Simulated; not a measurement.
Single-point calculation of CHF3

- system: CHF3
- method: RKS B3LYP-D4/def2-TZVPPD

The geometry is one partner of a complex, in the basis of both. The input adds 1 ghost centres (basis functions without nuclei or electrons, not drawn) at the places of a partner molecule, so the energy is that in the basis of the pair. The geometry comes from this level: PBE0-D4/def2-TZVP.

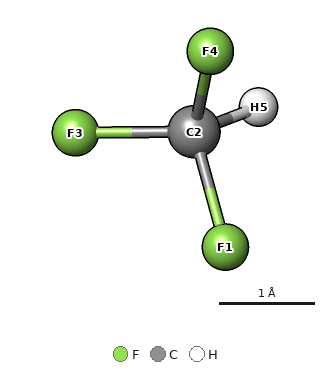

Fig. 1: The input geometry (ball-and-stick view, seen at a tilt; atoms are numbered from 1 in the order of the input). Bond lengths as drawn: C–F 1.29 to 1.37 Å and C–H 1.09 Å.

## Input file
```yaml
crystal:
  periodic: [false, false, false]
  atoms:
    - {symbol: F, position_ang: [-0.729836, 0.785386, -0.349440]}
    - {symbol: C, position_ang: [-0.038680, -0.037075, 0.501160]}
    - {symbol: F, position_ang: [-0.817205, -0.992342, 0.890153]}
    - {symbol: F, position_ang: [0.928307, -0.554190, -0.320529]}
    - {symbol: H, position_ang: [0.409029, 0.534640, 1.313481]}
basis:
  gaussian:
    orbitals: "def2-TZVPPD.json"
    ghost_atoms:
      - {symbol: Li, position_ang: [0.248386, 0.263581, -2.034923]}
hamiltonian: {xc: {name: B3LYP}, dispersion: d4}
```

Command:
```bash
dft run in.yaml --threads 4 --pin off --events-out ev --progress --plain --max-ram 9574MiB
```

## Output
```
Functional definition: B3LYP
  name "B3LYP"
  cite "Stephens, Devlin, Chabalowski & Frisch, J. Phys. Chem. 98, 11623 (1994) doi:10.1021/j100096a001"
  cite "Becke, Phys. Rev. A 38, 3098 (1988) doi:10.1103/PhysRevA.38.3098"
  cite "Lee, Yang & Parr, Phys. Rev. B 37, 785 (1988) doi:10.1103/PhysRevB.37.785"
  cite "Vosko, Wilk & Nusair, Can. J. Phys. 58, 1200 (1980) doi:10.1139/p80-159"
  parameter a0 = 0.2
  parameter ax = 0.72
  parameter ac = 0.81
  exchange = (1 - a0 - ax)*slater_x + ax*b88_x + a0*exact_x
  correlation = (1 - ac)*vwn_rpa_c + ac*lyp_c
930 factors; their error is unknown
mean field evaluation 1: about -9206.1444 eV, gradient 4.0e1 eV
mean field evaluation 2: about -9203.9121 eV, gradient 5.8e1 eV
mean field evaluation 4: about -9208.1042 eV, gradient 1.6e0 eV
mean field evaluation 8: about -9208.1076 eV, gradient 9.1e-3 eV
mean field evaluation 16: about -9208.1203 eV, gradient 1.2e-5 eV
mean field -9208.12032457 eV, -338.3921804398 hartree, gradient 1.2e-5 eV, S^2 0.000000; 0 other end points of the search recorded, 0 dependent functions left out
reference -9208.12056054 eV, -338.3921891115 hartree; 17, 17 occupied and 179, 179 virtual orbitals, 930 factors
Total energy: -9208.19643854 eV, -338.3949775767 hartree
```

## Results in brief

- outcome: converged
- total energy: −9208.1964 eV
- mean-field energy: −9208.1206 eV
- dispersion energy: −0.0759 eV
- SCF solution under orbital rotations: stable
- hardware: 4 threads of Intel Xeon @ 2.50GHz, 15 GiB of memory available, shared host
- wall time: 1.8 s (CPU time 6.1 s)
- peak memory: 0.42 GiB
